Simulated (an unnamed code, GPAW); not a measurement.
# MgAg2S2 (model structure): what the settings do to the optical spectrum

How far do the settings move the optical read-outs of MgAg2S2 (model structure)? The structure is a model built here, which may or may not match a known phase. It was built so: All Ca replaced by Mg and Cu replaced by Ag in the P-3m1 structure of CaCu2S2. The cell is first relaxed with the unnamed code.

Calculated with GPAW 26.7.0; DFT, LDA, plane-wave PAW (GPAW data sets), scalar-relativistic, RPA, optical limit.

### 1. The structure

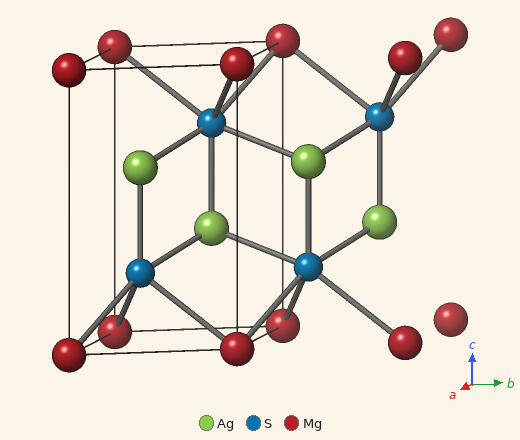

Start, viewed slightly off an axis; silver green, sulfur blue, magnesium red. 1×2×1 cells are drawn. Bonds to atoms that aren't drawn are left out. Some periodic images of atoms are drawn too.

### 2. Relaxation

The structure was built or cut out here, so it is relaxed before any spectrum is computed.

This step: DFT, LDA, plane-wave PAW, default files, scalar-relativistic, relaxation (unnamed code).

Contents of input.yaml:

```yaml
crystal:
  lattice:
    - [3.8909015, 0.0, 0.0]
    - [-1.94545075, 3.36961954, 0.0]
    - [0.0, 0.0, 6.44171338]
  atoms:
    - { symbol: Ag, position: [0.66666667, 0.33333333, 0.62351] }
    - { symbol: Ag, position: [0.33333333, 0.66666667, 0.37649] }
    - { symbol: S, position: [0.66666667, 0.33333333, 0.2537] }
    - { symbol: S, position: [0.33333333, 0.66666667, 0.7463] }
    - { symbol: Mg, position: [0.0, 0.0, 0.0] }
kpoints:
  mp_grid: { grid: [7, 7, 4] }
scf:
  occupations: { method: fermi_dirac, width: 0.05 }
hamiltonian:
  xc: lda
output:
  forces: true
  stress: true
relax:
  f_tol: 0.02
  max_steps: 50
  cell: {}
```

Command:

```
$ dft run input.yaml --threads 1 --pin off --max-ram 4096MiB --backend cpu --events-out ev --progress --plain --runs-dir out
```

Numbers of over 12 decimals in the logs are rounded to 6 here.

Log:

```text
Engine: dft, aarch64-unknown-linux-gnu
Pseudopotentials: kind: paw
Pseudopotential: Ag, paw, valence charge 19, recommended cutoff 420 eV (normal), Ag.paw
Pseudopotential: S, paw, valence charge 6, recommended cutoff 420 eV (normal), S.paw
Pseudopotential: Mg, paw, valence charge 10, recommended cutoff 420 eV (normal), Mg.paw
Functional definition: SPW92
  exchange = slater_x
[...]
cell:  # Å, volume = 87.9609 Å³
    - [3.913256, 0, 0]
    - [-1.956628, 3.388979, 0]
    - [0, 0, 6.632577]
  atoms:
    - { symbol: Ag, position: [0.666667, 0.333333, 0.615115] }
    - { symbol: Ag, position: [0.333333, 0.666667, 0.384885] }
    - { symbol: S, position: [0.666667, 0.333333, 0.203225] }
    - { symbol: S, position: [0.333333, 0.666667, 0.796775] }
    - { symbol: Mg, position: [0, 0, -8.684775121157595e-19] }
[key lines of the parts left out:]
SCF converged after 5 iterations
Free energy (F): -18559.655868 eV
Fermi energy:    10.699292 eV
P = ⅓ Tr σ = -0.0198 GPa (-0.198 kbar)
```

The job ended after 29 s (1 thread of Arm Neoverse V1, shared host; peak memory 0.35 GiB).

Relaxation path:

| step | energy less that of the first step (eV) | largest force component (eV/Å) | pressure (GPa) | volume (Å³) |
| --- | --- | --- | --- | --- |
| 1 | 0.0000 | 3.5658 | 13.28 | 84.46 |
| 2 | -0.9553 | 1.1641 | 3.91 | 86.12 |
| 3 | -1.1619 | 0.2673 | 0.58 | 87.70 |
| 4 | -1.1829 | 0.0624 | -0.81 | 88.84 |
| 5 | -1.1854 | 0.0475 | 0.42 | 87.60 |
| 6 | -1.1861 | 0.0232 | 0.04 | 87.94 |
| 7 | -1.1862 | 0.0073 | -0.02 | 87.96 |
| 8* | -1.1865 | 0.0073 | -0.02 | 87.96 |

Relaxation steps marked * repeat the geometry before them on a plane-wave basis chosen anew for their cell, so energy and pressure can jump there.

The run keeps the 12 symmetry operations that it works with, so distortions that break them were not tested.

| conventional cell, symmetrised | before | after | change |
| --- | --- | --- | --- |
| a (Å) | 3.891 | 3.913 | +0.6 % |
| b (Å) | 3.891 | 3.913 | +0.6 % |
| c (Å) | 6.442 | 6.633 | +3.0 % |
| volume (Å³/atom) | 16.89 | 17.59 | +4.1 % |

The atoms that moved most (Å, as changes of fractional coordinates times the final cell):

| atom | dx | dy | dz | length |
| --- | --- | --- | --- | --- |
| S3 | 0.000 | 0.000 | -0.335 | 0.335 |
| S4 | 0.000 | 0.000 | 0.335 | 0.335 |
| Ag1 | 0.000 | 0.000 | -0.056 | 0.056 |
| Ag2 | 0.000 | 0.000 | 0.056 | 0.056 |

The relaxed structure:

```
Ag S Mg
1.0
     3.91326    0.00000    0.00000
    -1.95663    3.38898    0.00000
     0.00000    0.00000    6.63258
Ag S Mg
2 2 1
Direct
  0.66667 0.33333 0.61511
  0.33333 0.66667 0.38489
  0.66667 0.33333 0.20323
  0.33333 0.66667 0.79677
  0.00000 0.00000 0.00000
```

The relaxation ends with a largest force component of 0.0073 eV/Å and a pressure of -0.02 GPa.

### 3. Ground state

The self-consistent density comes first; it also tells whether there is a gap, which decides the occupations and the need for a Drude term.

This step: DFT, LDA, plane-wave PAW (GPAW data sets), scalar-relativistic, ground state (GPAW 26.7.0).

Contents of gs.py:

```python
from ase import Atoms
from ase.dft.bandgap import bandgap
from gpaw import GPAW, PW, FermiDirac

atoms = Atoms(['Ag', 'Ag', 'S', 'S', 'Mg'],
              cell=[[3.91325618, 0.00000000, 0.00000000],
                    [-1.95662809, 3.38897926, 0.00000000],
                    [0.00000000, 0.00000000, 6.63257666]],
              scaled_positions=[[0.66666667, 0.33333333, 0.61511485],
                                [0.33333333, 0.66666667, 0.38488515],
                                [0.66666667, 0.33333333, 0.20322550],
                                [0.33333333, 0.66666667, 0.79677450],
                                [1.00000000, 1.00000000, 1.00000000]],
              pbc=[True, True, True])
atoms.calc = GPAW(mode=PW(400), xc='LDA', kpts={'size': (7, 7, 4), 'gamma': True},
                  occupations=FermiDirac(0.05), maxiter=150, txt='gs.txt')
print('energy (eV)', atoms.get_potential_energy())
print('Fermi level (eV)', atoms.calc.get_fermi_level())
print('valence electrons', atoms.calc.get_number_of_electrons())
print('gap (eV)', bandgap(atoms.calc, output=None)[0])
print('direct gap (eV)', bandgap(atoms.calc, direct=True, output=None)[0])
atoms.calc.write('gs.gpw')
```

Command:

```
$ OMP_NUM_THREADS=1 python gs.py
```

Log:

```text
__  _  _
 | _ |_)|_||  |
 |__||  | ||/\| - 26.7.0

Versions:
  Python: 3.12.14
  ASE:    3.29.0
  Numpy:  2.5.5
  Scipy:  1.18.1
  Libxc:  7.0.0

Input parameters:
  mode=PW(ecut=400.0),
  kpts=MonkhorstPack(size=(7, 7, 4), gamma=True),
  maxiter=150,
  occupations=Occupations(name='fermi-dirac', width=0.05, fixmagmom=False),
  xc=XC(name='LDA')

Diagonalizing LCAO Hamiltonian
Converting LCAO to pw mode

[...]
|         35 |        14.839 |     0.000 |
|        ... |               |           |
|         37 |        14.866 |     0.000 |

Gap: 0.139 eV
Transition (v -> c):
  (s=0, k=16, n=27, [0.14, 0.00, 0.00]) -> (s=0, k=0, n=28, [0.00, 0.00, 0.00])
Direct/indirect transitions are different
Direct gap: 0.413 eV
Transition at: (s=0, k=0, n=27, [0.00, 0.00, 0.00])

--- standard output ---
energy (eV) -21.620432
Fermi level (eV) 6.322515
valence electrons 56.0
gap (eV) 0.139063
direct gap (eV) 0.413267
[key lines of the parts left out:]
Converged in 9 steps
Free energy:     -21.621074
dipole moment: (-2.829862, -4.901464, -9.592663)  # |e|*Ang
```

This step gave:

| Quantity | Value |
| --- | --- |
| energy | -21.62 eV |
| Fermi energy | 6.323 eV |
| electrons | 56 |

The gap, 0.14 eV, is so small that the occupations stay smeared, and the carriers that the smearing makes get a Drude term.

### 4. Bands for the response

The response needs many more empty bands than the density does.

This step: DFT, LDA, plane-wave PAW (GPAW data sets), scalar-relativistic, bands at fixed density (GPAW 26.7.0).

Contents of nscf.py:

```python
from ase.dft.bandgap import bandgap
from gpaw import GPAW, FermiDirac

calc = GPAW('gs.gpw').fixed_density(kpts={'size': (12, 12, 6), 'gamma': True}, nbands=64, convergence={'bands': 58},
                                    occupations=FermiDirac(0.05), txt='nscf.txt')
print('gap (eV)', bandgap(calc, output=None)[0])
print('direct gap (eV)', bandgap(calc, direct=True, output=None)[0])
print('top band over the Fermi level (eV)', min(calc.get_eigenvalues(kpt=k)[57] for k in range(len(calc.get_ibz_k_points()))) - calc.get_fermi_level())
calc.write('full.gpw', mode='all')
```

Command:

```
$ OMP_NUM_THREADS=1 python nscf.py
```

Log:

```text
Diagonalizing LCAO Hamiltonian
Converting LCAO to pw mode
convergence criteria:
- Maximum integral of absolute [eigenst]ate change: 4e-08 eV^2 / valence electron
maximum number of iterations: 150

SCF iterations
|iter     |      energy | eigst |  dens |
|iter:   1||             | +2.76 |       |
|iter:   2||             | +1.58 |       |
|iter:   3||             | +0.34 |       |
[...]
|iter:  11||             | -6.73 |       |
|iter:  12||             | -7.31 |       |
|iter:  13||             | -7.72c|       |
SCF steps: 13
  __  _  _
 | _ |_)|_||  |
 |__||  | ||/\| - 26.7.0

Versions:
  Python: 3.12.14
  ASE:    3.29.0
  Numpy:  2.5.5
  Scipy:  1.18.1
  Libxc:  7.0.0

Input parameters:
  mode=PW(ecut=400.0),
  convergence={'bands': 58},
  gpts=array([20, 20, 32]),
  kpts=MonkhorstPack(size=(12, 12, 6), gamma=True),
  maxiter=150,
  nbands=64,
  occupations=Occupations(name='fermi-dirac', width=0.05, fixmagmom=False),
  parallel={},
  xc=XC(name='LDA')

--- standard output ---
gap (eV) 0.123018
direct gap (eV) 0.413267
top band over the Fermi level (eV) 21.775083
```

### 5. Dielectric function, RPA

Transitions between filled and empty bands, summed over the zone, give the optical response, so mesh, band count and broadening shape it.

The induced potential is part of this response.

This step: DFT, LDA, plane-wave PAW (GPAW data sets), scalar-relativistic, RPA, optical limit (GPAW 26.7.0).

Contents of df.py:

```python
from gpaw.response.df import DielectricFunction

df = DielectricFunction('full.gpw', frequencies={'type': 'nonlinear', 'domega0': 0.03, 'omega2': 8},
                        ecut=80,
                        eta=0.05,
                        nbands=58,
                        rate=0.05,
                        txt='df.txt')
for direction in ['x', 'z']:
    df.get_dielectric_function(xc='RPA', direction=direction, filename=f'df_{direction}.csv')
```

Command:

```
$ OMP_NUM_THREADS=1 python df.py
```

Log:

```text
Using integrator: PointIntegrator
NonLinearFrequencyDescriptor(from 0.000 to 99.342 eV, 540 points)
Nonperiodic BCs:  [False False False]
Using integrator: PointIntegrator
NonLinearFrequencyDescriptor(from 0.000 to 99.342 eV, 540 points)
Nonperiodic BCs:  [False False False]
Using integrator: PointIntegrator

Calculating chi0 body with:
    Ground state adapter containing:
    Number of spins: 1
    Number of kpoints: 864
    Number of irreducible kpoints: 242
    Number of completely occupied states: 25
    Number of partially occupied states: 29

[...]
Integral kind: spectral function wings

Calculating drude chi0 with:
    Number of frequency points:540
    Plasma frequency decay rate: 0.05 eV

    Ground state adapter containing:
    Number of spins: 1
    Number of kpoints: 864
    Number of irreducible kpoints: 242
    Number of completely occupied states: 25
    Number of partially occupied states: 29

Symmetries of q_c:
    Direct symmetries (Uq -> q): 4
    Indirect symmetries (TUq -> q): 0
In total 4 allowed symmetries.

242 groups of equivalent kpoints. 71.990741% reduction.

Integral kind: intraband
Plasma frequency:
[[0.18-0.j 0.  +0.j 0.  +0.j]
 [0.  +0.j 0.18+0.j 0.  -0.j]
 [0.  +0.j 0.  -0.j 0.11+0.j]]
```

The Im ε has structure finer than the step of the table below, so its rows give means over 1 eV, whole bins alone (the curve runs from 0.305 to 21.8 eV). Peaks (eV: height): E ∥ x 0.4: 3.97, 2.4: 4.69, 2.9: 5.20, 3.9: 6.48, 4.8: 10.6, 5.2: 9.78, 6.3: 8.97; E ∥ z 0.7: 20.1, 1.0: 8.14, 1.7: 8.15, 3.4: 12.7, 3.8: 10.5, 4.2: 10.0, 6.7: 9.90.

Sum at mesh points, not converged in k. Im ε against photon energy; means over each step:

| photon energy (eV) | E ∥ x | E ∥ z |
| --- | --- | --- |
| 1 | 1.65 | 5.97 |
| 2 | 2.52 | 3.72 |
| 3 | 4.24 | 6.78 |
| 4 | 5.63 | 8.70 |
| 5 | 8.96 | 5.41 |
| 6 | 7.60 | 6.19 |
| 7 | 6.53 | 8.15 |
| 8 | 5.22 | 5.26 |
| 9 | 3.76 | 3.98 |
| 10 | 2.57 | 2.59 |
| 11 | 2.07 | 1.72 |
| 12 | 1.65 | 1.44 |
| 13 | 1.20 | 1.18 |
| 14 | 0.997 | 1.01 |
| 15 | 0.818 | 0.788 |
| 16 | 0.717 | 0.736 |
| 17 | 0.658 | 0.698 |
| 18 | 0.590 | 0.628 |
| 19 | 0.582 | 0.522 |
| 20 | 0.518 | 0.483 |
| 21 | 0.440 | 0.423 |

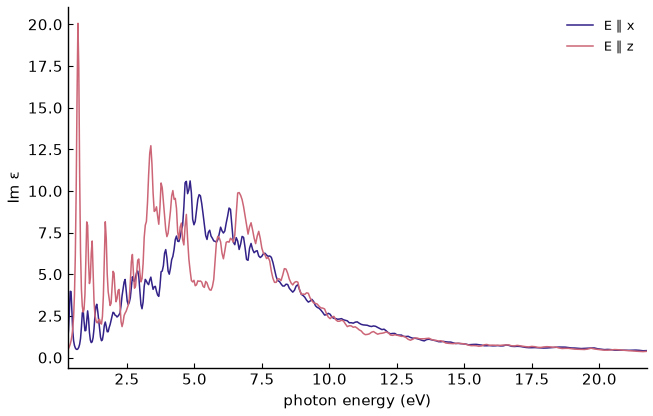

Im ε, plotted against photon energy.

### 6. ALDA kernel

The adiabatic LDA kernel adds short-range exchange and correlation to the response; in crystals it binds no excitons.

This step: DFT, LDA, plane-wave PAW (GPAW data sets), scalar-relativistic, linear-response TDDFT with the ALDA kernel, optical limit (GPAW 26.7.0).

Edit df.py of step 5 so:

```diff
@@ -8,3 +8,3 @@
                         txt='df.txt')
-for direction in ['x', 'z']:
-    df.get_dielectric_function(xc='RPA', direction=direction, filename=f'df_{direction}.csv')
+for direction in ['x']:
+    df.get_dielectric_function(xc='ALDA', direction=direction, filename=f'df_{direction}.csv')
```

Command:

```
$ OMP_NUM_THREADS=1 python df.py
```

Log:

```text
Using integrator: PointIntegrator
NonLinearFrequencyDescriptor(from 0.000 to 99.342 eV, 540 points)
Nonperiodic BCs:  [False False False]
Using integrator: PointIntegrator
NonLinearFrequencyDescriptor(from 0.000 to 99.342 eV, 540 points)
Nonperiodic BCs:  [False False False]
Using integrator: PointIntegrator

Calculating chi0 body with:
    Ground state adapter containing:
    Number of spins: 1
    Number of kpoints: 864
    Number of irreducible kpoints: 242
    Number of completely occupied states: 25
    Number of partially occupied states: 29

[...]
Integral kind: spectral function wings

Calculating drude chi0 with:
    Number of frequency points:540
    Plasma frequency decay rate: 0.05 eV

    Ground state adapter containing:
    Number of spins: 1
    Number of kpoints: 864
    Number of irreducible kpoints: 242
    Number of completely occupied states: 25
    Number of partially occupied states: 29

Symmetries of q_c:
    Direct symmetries (Uq -> q): 4
    Indirect symmetries (TUq -> q): 0
In total 4 allowed symmetries.

242 groups of equivalent kpoints. 71.990741% reduction.

Integral kind: intraband
Plasma frequency:
[[0.18-0.j 0.  +0.j 0.  +0.j]
 [0.  +0.j 0.18+0.j 0.  -0.j]
 [0.  +0.j 0.  -0.j 0.11+0.j]]
```

The Im ε has structure finer than the step of the table below, so its rows give means over 1 eV, whole bins alone (the curve runs from 0.305 to 21.8 eV). Peaks (eV: height): base run 0.4: 3.97, 2.4: 4.69, 2.9: 5.20, 3.9: 6.48, 4.8: 10.6, 5.2: 9.78, 6.3: 8.97; ALDA kernel 0.4: 4.03, 2.4: 5.04, 2.9: 5.51, 3.9: 6.82, 4.7: 11.4, 5.2: 10.1, 6.3: 9.38.

The runs together. The Im ε by photon energy; means over each step:

| photon energy (eV) | base run | ALDA kernel |
| --- | --- | --- |
| 1 | 1.65 | 1.72 |
| 2 | 2.52 | 2.70 |
| 3 | 4.24 | 4.51 |
| 4 | 5.63 | 6.00 |
| 5 | 8.96 | 9.38 |
| 6 | 7.60 | 7.91 |
| 7 | 6.53 | 6.85 |
| 8 | 5.22 | 5.30 |
| 9 | 3.76 | 3.76 |
| 10 | 2.57 | 2.54 |
| 11 | 2.07 | 2.04 |
| 12 | 1.65 | 1.63 |
| 13 | 1.20 | 1.19 |
| 14 | 0.997 | 0.979 |
| 15 | 0.818 | 0.812 |
| 16 | 0.717 | 0.720 |
| 17 | 0.658 | 0.666 |
| 18 | 0.590 | 0.603 |
| 19 | 0.582 | 0.575 |
| 20 | 0.518 | 0.497 |
| 21 | 0.440 | 0.429 |

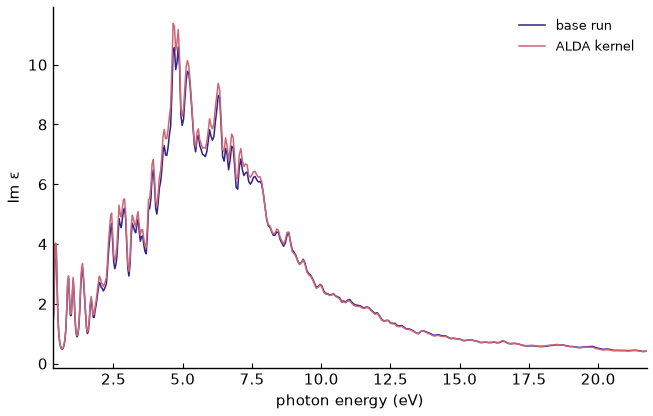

Im ε, plotted against photon energy.

### 7. Carrier damping, 0.4 eV

The Drude term's damping is changed.

This step: DFT, LDA, plane-wave PAW (GPAW data sets), scalar-relativistic, RPA, optical limit (GPAW 26.7.0).

Contents of df.py:

```python
from gpaw.response.df import DielectricFunction

df = DielectricFunction('full.gpw', frequencies={'type': 'nonlinear', 'domega0': 0.03, 'omega2': 8},
                        ecut=80,
                        eta=0.05,
                        nbands=58,
                        rate=0.4,
                        txt='df.txt')
for direction in ['x']:
    df.get_dielectric_function(xc='RPA', direction=direction, filename=f'df_{direction}.csv')
```

Command:

```
$ OMP_NUM_THREADS=1 python df.py
```

Log:

```text
Using integrator: PointIntegrator
NonLinearFrequencyDescriptor(from 0.000 to 99.342 eV, 540 points)
Nonperiodic BCs:  [False False False]
Using integrator: PointIntegrator
NonLinearFrequencyDescriptor(from 0.000 to 99.342 eV, 540 points)
Nonperiodic BCs:  [False False False]
Using integrator: PointIntegrator

Calculating chi0 body with:
    Ground state adapter containing:
    Number of spins: 1
    Number of kpoints: 864
    Number of irreducible kpoints: 242
    Number of completely occupied states: 25
    Number of partially occupied states: 29

[...]
Integral kind: spectral function wings

Calculating drude chi0 with:
    Number of frequency points:540
    Plasma frequency decay rate: 0.4 eV

    Ground state adapter containing:
    Number of spins: 1
    Number of kpoints: 864
    Number of irreducible kpoints: 242
    Number of completely occupied states: 25
    Number of partially occupied states: 29

Symmetries of q_c:
    Direct symmetries (Uq -> q): 4
    Indirect symmetries (TUq -> q): 0
In total 4 allowed symmetries.

242 groups of equivalent kpoints. 71.990741% reduction.

Integral kind: intraband
Plasma frequency:
[[0.18-0.j 0.  +0.j 0.  +0.j]
 [0.  +0.j 0.18+0.j 0.  -0.j]
 [0.  +0.j 0.  -0.j 0.11+0.j]]
```

The runs together. Im ε against photon energy; read off at these points:

| photon energy (eV) | base run | carrier damping, 0.4 eV |
| --- | --- | --- |
| 1.0 | 2.04 | - |
| 2.0 | 2.70 | 2.70 |
| 3.0 | 3.54 | 3.54 |
| 4.0 | 5.62 | 5.62 |
| 4.8 | 10.2 | 10.2 |
| 5.0 | 8.05 | 8.05 |
| 5.2 | 9.74 | 9.74 |
| 6.0 | 7.69 | 7.69 |
| 6.3 | 8.94 | 8.95 |
| 7.0 | 6.03 | 6.03 |
| 8.0 | 5.04 | 5.04 |
| 9.0 | 3.75 | 3.75 |
| 10.0 | 2.62 | 2.62 |
| 11.0 | 2.13 | 2.13 |
| 12.0 | 1.69 | 1.69 |
| 13.0 | 1.21 | 1.21 |
| 14.0 | 0.975 | 0.975 |
| 15.0 | 0.814 | 0.814 |
| 16.0 | 0.706 | 0.706 |
| 17.0 | 0.671 | 0.671 |
| 18.0 | 0.570 | 0.570 |
| 19.0 | 0.572 | 0.572 |
| 20.0 | 0.512 | 0.512 |
| 21.0 | 0.437 | 0.437 |

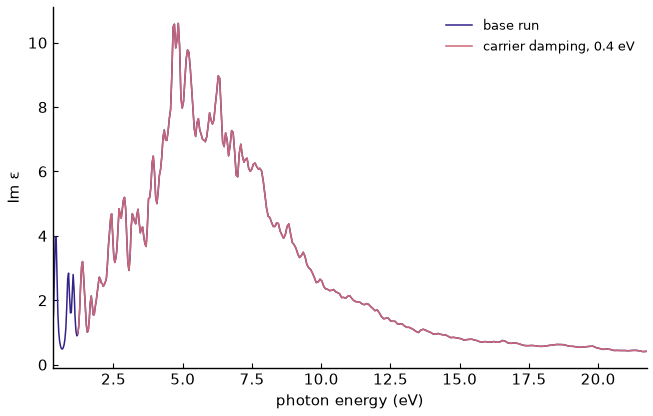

Im ε against photon energy.

The most distinct maxima of the Im ε (base run) lie at 2.90, 3.94, 4.84, 5.17 and 6.28 eV, the highest at 4.84 eV.

(Part 1 of 2 ends here.)

[Machine, clock and banner lines and Python warnings are left out of the logs.]

[Logs are printed without paths, hosts, clocks, repeated set-up lines and the standing remarks that a program may print on its own settings, such as how far it seeks lower states.]

[Hosts, paths, dates, database ids (printed as entryN), source tags and the programs' standing remarks are cut or masked in the printed files.]
